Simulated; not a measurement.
# RbCl: zone-centre modes as displacements

RbCl in the cubic space group Pm3̄m, with a = 3.785 Å. Drawn is one of the zone-centre modes. The arrows give direction and relative size of each atom's displacement. Modes computed with LDA by linear response (a plane-wave cutoff of 420 eV and 6 × 6 × 6 k-points), at the computed lattice constants.

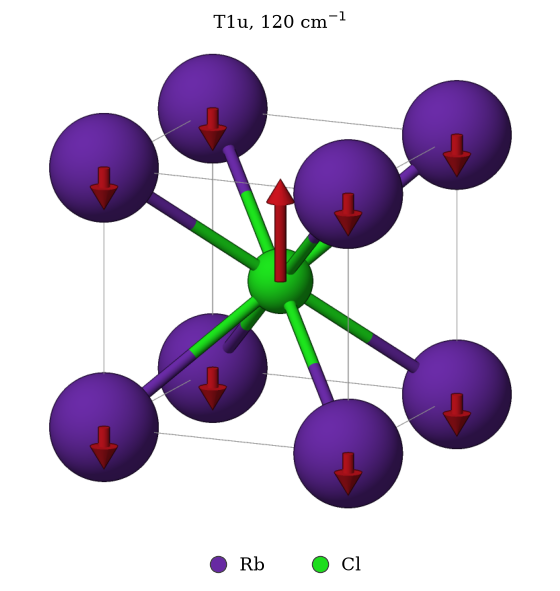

The T1u mode at 120 cm⁻¹ is threefold, so the motion can also point elsewhere; in it the Cl and Rb atoms move against each other, Cl 2.4 times as far as Rb, the inverse of their mass ratio. It absorbs infrared light. For polar vibrations these are the transverse frequencies; the longitudinal partner, which the crystal's own electric field lifts, lies higher.

This is not the usual form of RbCl, which has the space group Fm3̄m.

The run (DFPT phonons, LDA, RbCl, 2 atoms, k-mesh 6×6×6, cutoff 420 eV) took 7.5 s on 2 threads of Arm Neoverse V2, shared host.
